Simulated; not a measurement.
# Preparing Al2O3 (R-3c) as a host crystal

Aim: the runs on the perfect crystal Al2O3 (R-3c) that a defect calculation needs first.

Method: plane-wave PAW DFT, PBEsol; single point of the host's primitive cell on a dense mesh; PAW set soft_1, in the first sound run; inputs show where later runs differ.

**1. Set-up**

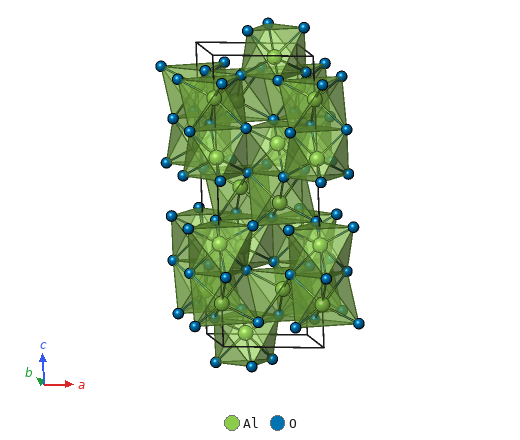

The starting structure, seen slightly off an axis (aluminium green, oxygen blue). This picture shows the conventional cell, with its axes. Some periodic images of atoms are drawn too.

**2. Primitive cell on a dense mesh**

A dense mesh gives the host's converged energy, against which the supercell's sampling is tested.

dense/input.yaml

```yaml
crystal:
  lattice:
    - [2.3508528736, 1.3572655394, 4.272558197]
    - [-2.3508528736, 1.3572655394, 4.272558197]
    - [0.0, -2.7145310788, 4.272558197]
  atoms:
    - { symbol: Al, position: [0.6479531978, 0.6479531978, 0.6479531978] }
    - { symbol: Al, position: [0.8520468022, 0.8520468022, 0.8520468022] }
    - { symbol: Al, position: [0.1479531978, 0.1479531978, 0.1479531978] }
    - { symbol: Al, position: [0.3520468022, 0.3520468022, 0.3520468022] }
    - { symbol: O, position: [0.4441683055, 0.0558316945, 0.75] }
    - { symbol: O, position: [0.9441683055, 0.25, 0.5558316945] }
    - { symbol: O, position: [0.0558316945, 0.75, 0.4441683055] }
    - { symbol: O, position: [0.75, 0.4441683055, 0.0558316945] }
    - { symbol: O, position: [0.25, 0.5558316945, 0.9441683055] }
    - { symbol: O, position: [0.5558316945, 0.9441683055, 0.25] }
basis:
  ecutwfc: 420
  xc_grid: 2
hamiltonian:
  xc: pbesol
  pseudopotentials: { kind: paw, paw: { folder: soft_1 }, xc_functional: pbe }
kpoints:
  mp_grid: { grid: [7, 7, 7] }
scf:
  occupations: { method: fermi_dirac, width: 0.01 }
  max_iter: 80
```

The run is started by

```console
$ dft run input.yaml --threads 4 --pin off --max-ram 7536MiB --backend cpu --events-out ev --progress --plain --runs-dir out
```

Numbers of over 12 decimals in the logs are rounded to 6 here.

The log of the run:

```text
Engine: dft, aarch64-unknown-linux-gnu
Pseudopotentials: kind: paw
Pseudopotential: Al, paw, valence charge 3, recommended cutoff 420 eV (normal), soft_1/Al.paw
Pseudopotential: O, paw, valence charge 6, recommended cutoff 420 eV (normal), soft_1/O.paw
Functional definition: PBEsol
  exchange = pbesol_x
  correlation = pbesol_c
Crystal: 10 atoms, lattice volume = 81.796 Å³
Basis set: ecut = 420 eV, 1593 PW (Γ), exchange–correlation on 72×72×72 points (8 copies of the dense FFT grid, shifted against one another)
Bands: 34, of which v1, the nominal top of the filled ones, is band 24 counted from 1 (23 counted from 0)
Symmetry: 12 space group operations
Space group: R-3c (ITA 167), of the structure as read, at distance tolerance 4.3e-5 Å
k-points: 44 of 343
Non-local potential: Al, projectors of the file, l = 0: 2, l = 1: 2, l = 2: 1
Non-local potential: O, projectors of the file, l = 0: 2, l = 1: 2, l = 2: 1
PAW form: soft (Blöchl's): semilocal exchange-correlation on the pseudo side does not see the compensation charge
PAW frozen core: Al, regenerated for the run's functional, and the local potential with it (the file was generated under x = pbe(κ = 0.804, μ = 0.219515), c = pbe(β = 0.066725))
PAW frozen core: O, regenerated for the run's functional, and the local potential with it (the file was generated under x = pbe(κ = 0.804, μ = 0.219515), c = pbe(β = 0.066725))
PAW one-centre angular grid: Al, 110 points (default); XC on 64 Gauss nodes
PAW one-centre angular grid: O, 110 points (default); XC on 64 Gauss nodes
Initial density: superposition of atomic densities (chi_scale 0.1, normalization cell, long waves kept (reshape's long-wave potential 0.00 eV rms))
Initial wavefunctions: pseudopotential atomic-orbital guess
Functional: x = pbesol(κ = 0.804, μ = 0.123457), c = pbesol(β = 0.046)
SCF iter   1: F=—  HF=-5482.237181 eV  |F-HF|=—  |Δ(HF+E_count)|=         —  Δρ=1.25e-1  dr2=1.18e1  ethr=3.10e-3  ⟨swp⟩=7.0  Hψ=7423  notcnv=0  defer=5
preconditioner: auto → Resta (q_TF=auto, 2.496 Å⁻¹)  ε∞=3.3  [insulator: Δε(μ)=7.603 eV  Ē_g=18.825 eV  σ=0.010 eV  W_gap=1.00  n_scr=20 (ndim 8)  ℏωp=28.4 eV  f_vac=0.000  D(μ)=0.00/eV (n_scr^D=0)  ε∞_Penn≈3.3]
SCF iter   2: F=—  HF=-5478.964038 eV  |F-HF|=—  |Δ(HF+E_count)|=    3.27e0  Δρ=4.22e-2  dr2=7.50e-1  ethr=3.10e-3  ⟨swp⟩=3.0  Hψ=3419  notcnv=0  defer=146
SCF iter   3: F=—  HF=-5478.792276 eV  |F-HF|=—  |Δ(HF+E_count)|=   1.72e-1  Δρ=2.10e-2  dr2=2.00e-1  ethr=1.56e-3  ⟨swp⟩=1.3  Hψ=1366  notcnv=0  defer=146
SCF iter   4: F=—  HF=-5478.757362 eV  |F-HF|=—  |Δ(HF+E_count)|=   3.49e-2  Δρ=1.42e-3  dr2=8.85e-4  ethr=4.17e-4  ⟨swp⟩=3.0  Hψ=2334  notcnv=0  defer=146
SCF iter   5: F=—  HF=-5478.758041 eV  |F-HF|=—  |Δ(HF+E_count)|=   6.79e-4  Δρ=1.78e-4  dr2=3.06e-5  ethr=1.84e-6  ⟨swp⟩=2.2  Hψ=2447  notcnv=0  defer=102
automatic band count: iteration 5 solves 33 bands in place of 34: the levels show a gap, and the empty bands left out lie too high to hold charge; the band table lists the bands solved (type scf.n_extra_bands for more)
SCF iter   6: F=—  HF=-5478.758061 eV  |F-HF|=—  |Δ(HF+E_count)|=   1.98e-5  Δρ=4.02e-5  dr2=1.46e-6  ethr=6.38e-8  ⟨swp⟩=2.7  Hψ=2689  notcnv=0  defer=102
SCF iter   7: F=-5478.758061 eV  HF=-5478.758061 eV  |F-HF|=4.77e-9  |Δ(HF+E_count)|=   7.43e-7  Δρ=4.68e-6  dr2=1.34e-8  ethr=2.08e-10  ⟨swp⟩=3.0  Hψ=3385  notcnv=0
SCF 1 converged in 7 iterations: F = -5478.758061 eV  dr2 = 1.34e-8
  greatest PAW one-centre occupation: 0.857 electrons in one spin orbital (limit 2), on the O atom at site 9 (counted from 0), in its partial waves of l = 0
SCF converged after 7 iterations
Free energy (F): -5478.758061 eV
Harris-Foulkes:  -5478.758061 eV  (|F-HF|=4.77e-9)
Internal energy: -5478.758061 eV  (E = F + TS)
E sigma→0 (E₀):  -5478.758061 eV
Fermi energy:    11.405592 eV
--- Per-component energies (eV) ---
  E_band       = 78.070502
  E_kinetic    = 1146.051937
  E_local      = -1918.606510  (includes V_loc(G=0)·N_el)
  E_nonlocal   = 355.682831
  E_hartree    = 727.874784
  E_xc         = -587.657150
  E_vxc        = -680.175135  (∫ρ·V_xc dr)
  E_paw        = -2774.441804  (= ΣΔE_a)
  E_vpaw       = -280.636536  (= ΣTr[D̂ρ^β])
  E_aug_tail   = 0.004784  (compensation charges beyond the density's cutoff)
  E_ewald      = -2427.955218
  E_core_change = 0.288284  (= ΣΔE_core)
  E_smearing   = -0.000000  (= −TS)
  E_closure    = -0.000000  (closes the sum)
  Σ components = -5478.758061   (vs F -5478.758061, Δ=0.00e0)
```

The job ended after 2.2 s (4 threads of Arm Neoverse V1, shared host; peak memory 0.41 GiB).

The column dr2 measures how far the density is from self-consistency, as an energy; F and HF (Harris–Foulkes) agree once it is small.

**3. Self-consistent run**

This step: plane-wave PAW DFT, PBEsol; single point of the defect-free supercell, a test of its k-points; PAW set soft_1.

System of this step: Al2O3 (R-3c). The cell holds 80 atoms: 32 Al and 48 O. Its edges and angles: a = 10.124 Å, b = 10.124 Å, c = 10.124 Å, α = 55.3°, β = 55.3°, γ = 55.3°.

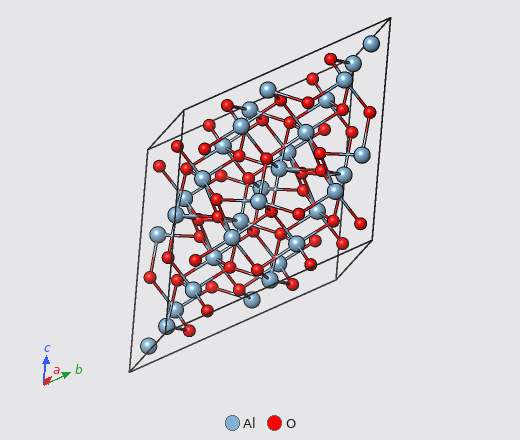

The cell of this step (aluminium light blue, oxygen red). Bonds to atoms that aren't drawn are left out.

pristine.sampling/input.yaml

```yaml
crystal:
  lattice:
    - [4.7017057472, 2.7145310788, 8.5451163941]
    - [-4.7017057472, 2.7145310788, 8.5451163941]
    - [0.0, -5.4290621576, 8.5451163941]
  atoms:
    - { symbol: Al, position: [0.3239765989, 0.3239765989, 0.3239765989] }
    - { symbol: Al, position: [0.4260234011, 0.4260234011, 0.4260234011] }
    - { symbol: Al, position: [0.0739765989, 0.0739765989, 0.0739765989] }
    - { symbol: Al, position: [0.1760234011, 0.1760234011, 0.1760234011] }
    - { symbol: O, position: [0.2220841528, 0.0279158472, 0.375] }
    - { symbol: O, position: [0.4720841528, 0.125, 0.2779158472] }
    - { symbol: O, position: [0.0279158472, 0.375, 0.2220841528] }
    - { symbol: O, position: [0.375, 0.2220841528, 0.0279158472] }
    - { symbol: O, position: [0.125, 0.2779158472, 0.4720841528] }
    - { symbol: O, position: [0.2779158472, 0.4720841528, 0.125] }
    - { symbol: Al, position: [0.3239765989, 0.3239765989, 0.8239765989] }
    - { symbol: Al, position: [0.4260234011, 0.4260234011, 0.9260234011] }
    - { symbol: Al, position: [0.0739765989, 0.0739765989, 0.5739765989] }
    - { symbol: Al, position: [0.1760234011, 0.1760234011, 0.6760234011] }
    - { symbol: O, position: [0.2220841528, 0.0279158472, 0.875] }
    - { symbol: O, position: [0.4720841528, 0.125, 0.7779158473] }
    - { symbol: O, position: [0.0279158472, 0.375, 0.7220841528] }
    - { symbol: O, position: [0.375, 0.2220841528, 0.5279158472] }
    - { symbol: O, position: [0.125, 0.2779158472, 0.9720841528] }
    - { symbol: O, position: [0.2779158472, 0.4720841528, 0.625] }
    - { symbol: Al, position: [0.3239765989, 0.8239765989, 0.3239765989] }
    - { symbol: Al, position: [0.4260234011, 0.9260234011, 0.4260234011] }
    - { symbol: Al, position: [0.0739765989, 0.5739765989, 0.0739765989] }
    - { symbol: Al, position: [0.1760234011, 0.6760234011, 0.1760234011] }
    - { symbol: O, position: [0.2220841528, 0.5279158472, 0.375] }
    - { symbol: O, position: [0.4720841528, 0.625, 0.2779158472] }
    - { symbol: O, position: [0.0279158472, 0.875, 0.2220841528] }
    - { symbol: O, position: [0.375, 0.7220841528, 0.0279158472] }
    - { symbol: O, position: [0.125, 0.7779158473, 0.4720841528] }
    - { symbol: O, position: [0.2779158472, 0.9720841528, 0.125] }
    - { symbol: Al, position: [0.3239765989, 0.8239765989, 0.8239765989] }
    - { symbol: Al, position: [0.4260234011, 0.9260234011, 0.9260234011] }
    - { symbol: Al, position: [0.0739765989, 0.5739765989, 0.5739765989] }
    - { symbol: Al, position: [0.1760234011, 0.6760234011, 0.6760234011] }
    - { symbol: O, position: [0.2220841528, 0.5279158472, 0.875] }
    - { symbol: O, position: [0.4720841528, 0.625, 0.7779158473] }
    - { symbol: O, position: [0.0279158472, 0.875, 0.7220841528] }
    - { symbol: O, position: [0.375, 0.7220841528, 0.5279158472] }
    - { symbol: O, position: [0.125, 0.7779158473, 0.9720841528] }
    - { symbol: O, position: [0.2779158472, 0.9720841528, 0.625] }
    - { symbol: Al, position: [0.8239765989, 0.3239765989, 0.3239765989] }
    - { symbol: Al, position: [0.9260234011, 0.4260234011, 0.4260234011] }
    - { symbol: Al, position: [0.5739765989, 0.0739765989, 0.0739765989] }
    - { symbol: Al, position: [0.6760234011, 0.1760234011, 0.1760234011] }
    - { symbol: O, position: [0.7220841528, 0.0279158472, 0.375] }
    - { symbol: O, position: [0.9720841528, 0.125, 0.2779158472] }
    - { symbol: O, position: [0.5279158472, 0.375, 0.2220841528] }
    - { symbol: O, position: [0.875, 0.2220841528, 0.0279158472] }
    - { symbol: O, position: [0.625, 0.2779158472, 0.4720841528] }
    - { symbol: O, position: [0.7779158473, 0.4720841528, 0.125] }
    - { symbol: Al, position: [0.8239765989, 0.3239765989, 0.8239765989] }
    - { symbol: Al, position: [0.9260234011, 0.4260234011, 0.9260234011] }
    - { symbol: Al, position: [0.5739765989, 0.0739765989, 0.5739765989] }
    - { symbol: Al, position: [0.6760234011, 0.1760234011, 0.6760234011] }
    - { symbol: O, position: [0.7220841528, 0.0279158472, 0.875] }
    - { symbol: O, position: [0.9720841528, 0.125, 0.7779158473] }
    - { symbol: O, position: [0.5279158472, 0.375, 0.7220841528] }
    - { symbol: O, position: [0.875, 0.2220841528, 0.5279158472] }
    - { symbol: O, position: [0.625, 0.2779158472, 0.9720841528] }
    - { symbol: O, position: [0.7779158473, 0.4720841528, 0.625] }
    - { symbol: Al, position: [0.8239765989, 0.8239765989, 0.3239765989] }
    - { symbol: Al, position: [0.9260234011, 0.9260234011, 0.4260234011] }
    - { symbol: Al, position: [0.5739765989, 0.5739765989, 0.0739765989] }
    - { symbol: Al, position: [0.6760234011, 0.6760234011, 0.1760234011] }
    - { symbol: O, position: [0.7220841528, 0.5279158472, 0.375] }
    - { symbol: O, position: [0.9720841528, 0.625, 0.2779158472] }
    - { symbol: O, position: [0.5279158472, 0.875, 0.2220841528] }
    - { symbol: O, position: [0.875, 0.7220841528, 0.0279158472] }
    - { symbol: O, position: [0.625, 0.7779158473, 0.4720841528] }
    - { symbol: O, position: [0.7779158473, 0.9720841528, 0.125] }
    - { symbol: Al, position: [0.8239765989, 0.8239765989, 0.8239765989] }
    - { symbol: Al, position: [0.9260234011, 0.9260234011, 0.9260234011] }
    - { symbol: Al, position: [0.5739765989, 0.5739765989, 0.5739765989] }
    - { symbol: Al, position: [0.6760234011, 0.6760234011, 0.6760234011] }
    - { symbol: O, position: [0.7220841528, 0.5279158472, 0.875] }
    - { symbol: O, position: [0.9720841528, 0.625, 0.7779158473] }
    - { symbol: O, position: [0.5279158472, 0.875, 0.7220841528] }
    - { symbol: O, position: [0.875, 0.7220841528, 0.5279158472] }
    - { symbol: O, position: [0.625, 0.7779158473, 0.9720841528] }
    - { symbol: O, position: [0.7779158473, 0.9720841528, 0.625] }
basis:
  ecutwfc: 420
  xc_grid: 2
hamiltonian:
  xc: pbesol
  pseudopotentials: { kind: paw, paw: { folder: soft_1 }, xc_functional: pbe }
kpoints:
  mp_grid: { grid: [1, 1, 1], shift: [0.25, 0.25, 0.25] }
scf:
  occupations: { method: fermi_dirac, width: 0.01 }
  max_iter: 80
```

The log of the run:

```text
[...]
Crystal: 80 atoms, lattice volume = 654.364 Å³
Basis set: ecut = 420 eV, 12761 PW (Γ), exchange–correlation on 144×144×144 points (8 copies of the dense FFT grid, shifted against one another)
Bands: 272, of which v1, the nominal top of the filled ones, is band 192 counted from 1 (191 counted from 0)
Symmetry: 96 space group operations
[...]
k-points: 1
[...]
SCF iter   1: F=—  HF=-43857.732881 eV  |F-HF|=—  |Δ(HF+E_count)|=         —  Δρ=1.25e-1  dr2=9.50e1  ethr=3.10e-3  ⟨swp⟩=6.0  Hψ=1145  notcnv=0  defer=40
[...]
SCF iter   7: F=-43829.766400 eV  HF=-43829.766400 eV  |F-HF|=2.12e-8  |Δ(HF+E_count)|=   7.59e-6  Δρ=4.92e-6  dr2=1.10e-7  ethr=1.70e-10  ⟨swp⟩=3.0  Hψ=562  notcnv=0
SCF 1 converged in 7 iterations: F = -43829.766400 eV  dr2 = 1.10e-7
[...]
SCF converged after 7 iterations
Free energy (F): -43829.766400 eV
[...]
Internal energy: -43829.766400 eV  (E = F + TS)
E sigma→0 (E₀):  -43829.766400 eV
Fermi energy:    11.524648 eV
[...]
```

It took 5.2 s on 4 threads; peak memory 1.3 GiB.

Numbers from this step:

| Property | Result |
| --- | --- |
| energy over dense mesh | 0.003726 eV/atom |

[end of part 1 of 3]

[Logs are printed without paths, hosts, clocks, repeated set-up lines and the standing remarks that a program may print on its own settings, such as how far it seeks lower states.]

[Hosts, paths, dates, database ids (printed as entryN), source tags and the programs' standing remarks are cut or masked in the printed files.]

[Runs of the host that timed out are not shown.]

[For some hosts the program warned that the k-mesh of the response run may be too coarse for force constants and the static dielectric constant; such warnings are not always shown.]
